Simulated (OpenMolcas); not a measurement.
**Mn⁴⁺ among point charges: CASSCF and CASPT2 levels and susceptibility**

How does a field of 4 point charges split the states of Mn⁴⁺, and what χT follows?

The numbers are computed with OpenMolcas 26.06 (state-averaged CASSCF and CASPT2, spin-orbit coupling by RASSI with atomic mean-field integrals), except any that are marked as measured or tabulated.

### Step 1. What is computed

| Property | Result |
| --- | --- |
| Species | Mn⁴⁺ (manganese, Z = 25, 21 electrons) |
| Basis | ANO-RCC-VDZP [5s4p2d1f], 34 functions |
| Scalar Hamiltonian | DKH2, point nucleus |
| Inactive shells | 1s 2s 2p 3s 3p |
| Active space | 3 electrons in 5 orbitals (3d) |
| Some configurations of this space | 3d3 |
| Orbitals | optimised for each spin and parity, averaged over all roots |

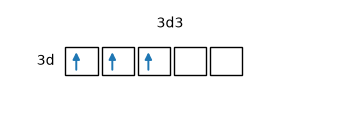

Outer shells as boxes.

The ion sits among 4 point charges of -1 e arranged as a tetrahedron (Td), 1.76 Å from the ion.

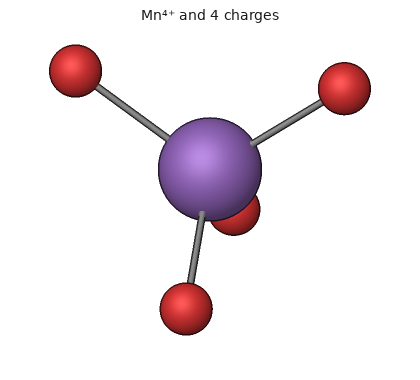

The ion and the point charges (red).

The work runs as a chain of OpenMolcas steps in one folder; each step below is one input file. Labels, J, g values, rates, χT and fits are worked out afterwards by a script from the matrices that RASSI stores.

### Step 2. One- and two-electron integrals

File a.inp:

```
&GATEWAY
Coord
1

Mn 0.0 0.0 0.0
Basis=ANO-RCC-VDZP
Group=NoSym
NoMove
AngMom=0.0 0.0 0.0
AMFI
XField
4 Angstrom 0
1.016136 1.016136 1.016136 -1.000000
1.016136 -1.016136 -1.016136 -1.000000
-1.016136 1.016136 -1.016136 -1.000000
-1.016136 -1.016136 1.016136 -1.000000
&SEWARD
```

Started as:

```sh
OMP_NUM_THREADS=1 MOLCAS_MEM=1689 MOLCAS_PROJECT=a pymolcas a.inp > a.log
```

The log of the run:

```text
Basis set label: MN.ANO-RCC...5S4P2D1F.

      Electronic valence basis set:
      ------------------
      Associated Effective Charge  25.000000 au
      Associated Actual Charge     25.000000 au
      Nuclear Model: Point charge

      Shell  nPrim  nBasis  Cartesian Spherical Contaminant
         s      21       5        X
         p      15       4        X
         d      10       2                 X
         f       6       1                 X
                  Relativistic Douglas-Kroll-Hess integrals:
                    - DKH order of Hamiltonian: 2
                    - DKH order of Properties : 0
                  Atomic mean-field integrals
```

### Step 3. CASSCF: quartets, 10 roots

File a.inp:

```
&RASSCF
FileOrb=start.orb
Symmetry=1
Spin=4
nActEl=3 0 0
Inactive=9
Ras2=5
CIRoot=10 10 1
SDav=10
CIMx=300
Iter=120 100
PrWF=0.3
OrbListing=Nothing
MaxOrb=0
>>> COPY $Project.JobIph JOB001
```

start.orb holds the contracted functions of the basis, ordered by shell, or the orbitals of the step before.

The log of the run (excerpt; [...] marks lines left out):

```text
[...]
      Number of active orbitals                  5
[...]
      Spin quantum number                      1.5
[...]
      Active orbitals                            5
[...]
      Number of CSFs                            10
      Number of root(s) required                10
[...]
      Convergence after  8 iterations
[...]
      Natural orbitals and occupation numbers for root  1
      sym 1:   0.072923   0.927077   0.072923   0.927077   1.000000
      Natural orbitals and occupation numbers for root  2
      sym 1:   0.052667   0.052667   1.000000   0.947333   0.947333
      Natural orbitals and occupation numbers for root  3
      sym 1:   1.000000   0.864280   0.864280   0.135720   0.135720
::    RASSCF root number  1 Total energy:  -1158.36716475
::    RASSCF root number  2 Total energy:  -1158.36716475
::    RASSCF root number  3 Total energy:  -1158.36716475
[...]
::    RASSCF root number  7 Total energy:  -1158.35869885
::    RASSCF root number  8 Total energy:  -1158.27314827
::    RASSCF root number  9 Total energy:  -1158.27314827
::    RASSCF root number 10 Total energy:  -1158.27314827
```

### Step 4. CASSCF: doublets, 40 roots

File a.inp:

```
&RASSCF
FileOrb=start.orb
Symmetry=1
Spin=2
nActEl=3 0 0
Inactive=9
Ras2=5
CIRoot=40 40 1
SDav=40
CIMx=300
Iter=120 100
PrWF=0.3
OrbListing=Nothing
MaxOrb=0
>>> COPY $Project.JobIph JOB002
```

The log of the run (excerpt; [...] marks lines left out):

```text
[...]
      Number of active orbitals                  5
[...]
      Spin quantum number                      0.5
[...]
      Active orbitals                            5
[...]
      Number of CSFs                            40
      Number of root(s) required                40
[...]
      Convergence after  7 iterations
[...]
      Natural orbitals and occupation numbers for root  1
      sym 1:   0.490743   0.547080   0.771049   0.701030   0.490098
      Natural orbitals and occupation numbers for root  2
      sym 1:   0.491559   0.774408   0.697577   0.544639   0.491816
      Natural orbitals and occupation numbers for root  3
      sym 1:   0.549524   0.487837   0.716945   0.488469   0.757226
::    RASSCF root number  1 Total energy:  -1158.27258487
::    RASSCF root number  2 Total energy:  -1158.27258487
::    RASSCF root number  3 Total energy:  -1158.27258487
[...]
::    RASSCF root number 27 Total energy:  -1158.22951111
::    RASSCF root number 28 Total energy:  -1158.22951111
::    RASSCF root number 29 Total energy:  -1158.15155355
::    RASSCF root number 30 Total energy:  -1158.15155355
```

### Step 5. RASSI: spin-orbit coupling between the states

File a.inp:

```
&RASSI
NrOfJobIphs=2 10 40
1 2 3 4 5 6 7 8 9 10
1 2 3 4 5 6 7 8 9 10 11 12 13 14 15 16 17 18 19 20 21 22 23 24 25 26 27
28 29 30 31 32 33 34 35 36 37 38 39 40
IphNames
JOB001
JOB002
EJob
SpinOrbit
DIPRint=1.0
SOCoupling=1000.0
Subsets=2
Property=9
'ANGMOM' 1 'ANGMOM' 2 'ANGMOM' 3 'MLTPL  1' 1 'MLTPL  1' 2 'MLTPL  1' 3
'AMFI' 1 'AMFI' 2 'AMFI' 3
SOProperty=3
'ANGMOM' 1 'ANGMOM' 2 'ANGMOM' 3
```

The log of the run:

```text
SPIN-FREE ENERGIES:
  (Shifted by EMIN (a.u.) =      -1158.3671647464)

 SF State       Relative EMIN(au)   Rel lowest level(eV)    D:o, cm**(-1)      L_eff

     1             0.0000000000        0.0000000000              0.0000         3.0
     2             0.0000000000        0.0000000000              0.0000         3.0
     3             0.0000000000        0.0000000000              0.0000         3.0
     4             0.0037737336        0.1026885232            828.2388         3.0
     5             0.0037737336        0.1026885232            828.2388         3.0
     6             0.0037737336        0.1026885232            828.2388         3.0
     7             0.0084658981        0.2303688226           1858.0499         3.0
     8             0.0940164733        2.5583185673          20634.2308         1.0
     9             0.0940164733        2.5583185673          20634.2308         1.0
    10             0.0940164733        2.5583185673          20634.2308         1.0
    11             0.0945798774        2.5736495761          20757.8837         4.0
    12             0.0945798774        2.5736495761          20757.8837         4.0
    13             0.0945798774        2.5736495761          20757.8837         4.0
    14             0.0946311541        2.5750448848          20769.1377         4.0
    15             0.0946311541        2.5750448848          20769.1377         4.0
    16             0.0958255811        2.6075468997          21031.2841         4.0
    17             0.0958255811        2.6075468997          21031.2841         4.0
    18             0.0958255811        2.6075468997          21031.2841         4.0
    19             0.0968589417        2.6356660739          21258.0805         4.0
    20             0.1237613936        3.3677190843          27162.4862         3.1
    21             0.1237613936        3.3677190843          27162.4862         3.1
    22             0.1237613936        3.3677190843          27162.4862         3.1
    23             0.1249640604        3.4004453132          27426.4411         5.0
    24             0.1249640604        3.4004453132          27426.4411         5.0
    25             0.1249640604        3.4004453132          27426.4411         5.0
    26             0.1255581323        3.4166108342          27556.8248         5.0
    27             0.1255581323        3.4166108342          27556.8248         5.0
    28             0.1259025461        3.4259828099          27632.4149         4.9
    29             0.1259025461        3.4259828099          27632.4149         4.9
    30             0.1259025461        3.4259828099          27632.4149         4.9
    31             0.1291893696        3.5154218359          28353.7893         3.9
    32             0.1291893696        3.5154218359          28353.7893         3.9
    33             0.1291893696        3.5154218359          28353.7893         3.9
    34             0.1367949760        3.7223809287          30023.0269         2.1
    35             0.1367949760        3.7223809287          30023.0269         2.1
    36             0.1376536357        3.7457462486          30211.4809         2.2
    37             0.1376536357        3.7457462486          30211.4809         2.2
    38             0.1376536357        3.7457462486          30211.4809         2.2
    39             0.2156111914        5.8670794092          47321.1868         3.0
    40             0.2156111914        5.8670794092          47321.1868         3.0
Eigenvalues of complex Hamiltonian:
   -----------------------------------
  (Shifted by EMIN (a.u.) =      -1158.3671647464)

 SO State       Relative EMIN(au)   Rel lowest level(eV)    D:o, cm**(-1)     J-value

     1            -0.0027078991        0.0000000000              0.0000         1.4
     2            -0.0027078991        0.0000000000              0.0000         1.6
     3            -0.0027078991        0.0000000000              0.0000         1.7
     4            -0.0027078991        0.0000000000              0.0000         1.5
     5            -0.0017709933        0.0254945069            205.6271         2.1
     6            -0.0017709933        0.0254945069            205.6271         2.1
     7            -0.0000574583        0.0721221678            581.7045         2.5
     8            -0.0000574583        0.0721221678            581.7045         2.5
     9            -0.0000574583        0.0721221678            581.7045         2.5
    10            -0.0000574583        0.0721221678            581.7045         2.5
    11             0.0018695020        0.1245574297           1004.6234         3.2
    12             0.0018695020        0.1245574297           1004.6234         3.2
    13             0.0031490167        0.1593747984           1285.4444         2.7
    14             0.0031490167        0.1593747984           1285.4444         2.7
    15             0.0031490167        0.1593747984           1285.4444         2.5
    16             0.0031490167        0.1593747984           1285.4444         2.5
    17             0.0031755679        0.1600972924           1291.2717         2.7
    18             0.0031755679        0.1600972924           1291.2717         2.7
    19             0.0047017535        0.2016269182           1626.2308         3.3
    20             0.0047017535        0.2016269182           1626.2308         3.3
    21             0.0054027322        0.2207015199           1780.0778         3.0
    22             0.0054027322        0.2207015199           1780.0778         2.9
    23             0.0054027322        0.2207015199           1780.0778         3.9
    24             0.0054027322        0.2207015199           1780.0778         3.9
    25             0.0094788810        0.3316191802           2674.6891         3.0
    26             0.0094788810        0.3316191802           2674.6891         3.6
    27             0.0094788810        0.3316191802           2674.6891         3.6
    28             0.0094788810        0.3316191802           2674.6891         3.0
    29             0.0922061375        2.5827425093          20831.2232         0.4
    30             0.0922061375        2.5827425093          20831.2232         0.4
    31             0.0928873908        2.6012803570          20980.7410         1.3
    32             0.0928873908        2.6012803570          20980.7410         1.4
    33             0.0928873908        2.6012803570          20980.7410         1.1
    34             0.0928873908        2.6012803570          20980.7410         1.0
    35             0.0931169939        2.6075281748          21031.1331         2.8
    36             0.0931169939        2.6075281748          21031.1331         2.8
    37             0.0933913018        2.6149924730          21091.3367         2.8
    38             0.0933913018        2.6149924730          21091.3367         2.8
    39             0.0933913018        2.6149924730          21091.3367         2.9
    40             0.0933913018        2.6149924730          21091.3367         2.9
    41             0.0946709791        2.6498142675          21372.1934         2.9
Weights of the five most important spin-orbit-free states for each spin-orbit state.

 SO State  Total energy (au)           Spin-free states, spin, and weights
 -------------------------------------------------------------------------------------------------------
    1        -0.002708       3 1.5  0.4256    1 1.5  0.2568    2 1.5  0.1542    4 1.5  0.0825    6 1.5  0.0411
    2        -0.002708       3 1.5  0.4337    2 1.5  0.2474    1 1.5  0.1555    6 1.5  0.0699    4 1.5  0.0579
    3        -0.002708       2 1.5  0.4069    1 1.5  0.3146    3 1.5  0.1150    5 1.5  0.0766    6 1.5  0.0585
    4        -0.002708       1 1.5  0.3886    2 1.5  0.3069    3 1.5  0.1411    5 1.5  0.0693    4 1.5  0.0475
    5        -0.001771       1 1.5  0.3157    2 1.5  0.3157    3 1.5  0.3157    4 1.5  0.0175    6 1.5  0.0175
    6        -0.001771       1 1.5  0.3157    3 1.5  0.3157    2 1.5  0.3157    4 1.5  0.0175    6 1.5  0.0175
    7        -0.000057       1 1.5  0.3400    2 1.5  0.2192    3 1.5  0.2164    4 1.5  0.0941    5 1.5  0.0761
    8        -0.000057       3 1.5  0.4500    2 1.5  0.1944    1 1.5  0.1312    6 1.5  0.0986    4 1.5  0.0769
    9        -0.000057       3 1.5  0.3090    2 1.5  0.2605    1 1.5  0.2061    6 1.5  0.0965    5 1.5  0.0679
   10        -0.000057       2 1.5  0.3599    1 1.5  0.3568    5 1.5  0.1029    4 1.5  0.0649    3 1.5  0.0588
   11         0.001870       1 1.5  0.2762    2 1.5  0.2762    3 1.5  0.2762    5 1.5  0.0569    4 1.5  0.0569
   12         0.001870       2 1.5  0.2762    3 1.5  0.2762    1 1.5  0.2762    6 1.5  0.0569    5 1.5  0.0569
```

These steps took 11 s in all on 1 thread, shared host.

Spin-free states, with their symmetry labels:

| state | degeneracy | E (cm-1) | free-ion L (%) |
| --- | --- | --- | --- |
| 4T1 | 3 | 0 | F (100) |
| 4T2 | 3 | 828 | F (100) |
| 4A2 | 1 | 1858 | F (100) |
| 4T1 | 3 | 20634 | P (100) |
| 2T2 | 3 | 20758 | G (100) |
| 2E | 2 | 20769 | G (96) |
| 2T1 | 3 | 21031 | G (98) |
| 2A1 | 1 | 21258 | G (100) |
| 2T1 | 3 | 27162 | P (62) |
| 2T1 | 3 | 27426 | H (99) |
| 2E | 2 | 27557 | H (96) |
| 2T2 | 3 | 27632 | H (95) |
| 2T1 | 3 | 28354 | H (62) |
| 2E | 2 | 30023 | D (98) |
| 2T2 | 3 | 30211 | D (95) |
| 2T1 | 3 | 47321 | F (100) |
| 2T2 | 3 | 47435 | F (100) |
| 2A2 | 1 | 47634 | F (100) |
| 2T2 | 3 | 74052 | D (100) |
| 2E | 2 | 74299 | D (100) |

With spin-orbit coupling:

```
E (cm-1)  Degeneracy  Label  2S+1               g
     0.0           4     Γ8     4                
   205.6           2     Γ7     4  1.79 1.79 1.79
   581.7           4     Γ8     4                
    1005           2     Γ6     4  1.51 1.51 1.51
    1285           4     Γ8     4                
    1291           2     Γ7     4  3.79 3.79 3.79
    1626           2     Γ6     4  0.49 0.49 0.49
    1780           4     Γ8     4                
    2675           4     Γ8     4                
   20831           2     Γ6     4  2.66 2.66 2.66
   20981           4     Γ8     4                
   21031           2     Γ7     2  2.64 2.64 2.64
   21091           4     Γ8     2                
   21372           2     Γ6     2  1.91 1.91 1.91
   21425           4     Γ8     4                
   21427           2     Γ7     4  2.66 2.66 2.66
   21618           4     Γ8     2                
   21761           4     Γ8     2                
   21920           2     Γ6     2  3.89 3.89 3.89
   27553           2     Γ6     2  1.53 1.53 1.53
   27706           4     Γ8     2                
   27818           4     Γ8     2                
   28226           2     Γ6     2  3.95 3.95 3.95
   28243           4     Γ8     2
```

Principal g values are given for doublets only; a zero marks a field direction without first-order Zeeman splitting.

Powder χT (cm³ K/mol): 0.12 at 2 K, 0.12 at 5 K, 0.13 at 10 K, 0.14 at 20 K, 0.19 at 50 K, 0.28 at 100 K, 0.39 at 150 K, 0.50 at 200 K, 0.62 at 250 K, 0.73 at 300 K.

A ligand-field fit to the states below 45000 cm-1 gives 10Dq = -1040 cm-1, B = 1331 cm-1 and C = 5006 cm-1 (C/B = 3.76), with a deviation of 30 cm-1.

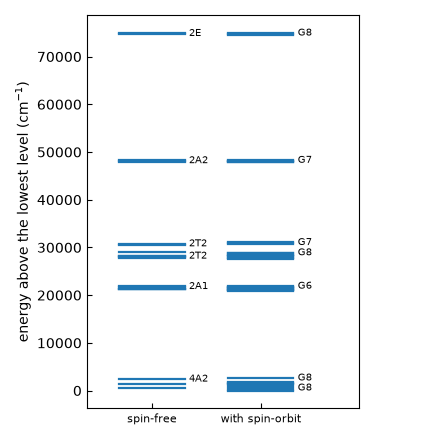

The states in the field without (left) and with (right) spin-orbit coupling.

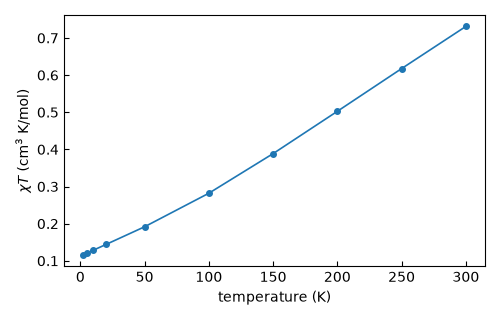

χT against temperature.

Orbitals of the lowest block (energies include the constant potential of the surroundings):

```
shell     space  energy (hartree)  mean occupation  ⟨r²⟩ (bohr²)
   1s  inactive         -243.4874            2.000       0.00495
   2s  inactive          -30.5938            2.000        0.0909
   2p  inactive          -25.9479            6.000        0.0744
   3s  inactive           -4.7954            2.000         0.817
   3p  inactive           -3.3751            6.000         0.896
   3d      RAS2                              3.000          1.14
```

(Part 1 of 2 ends here.)
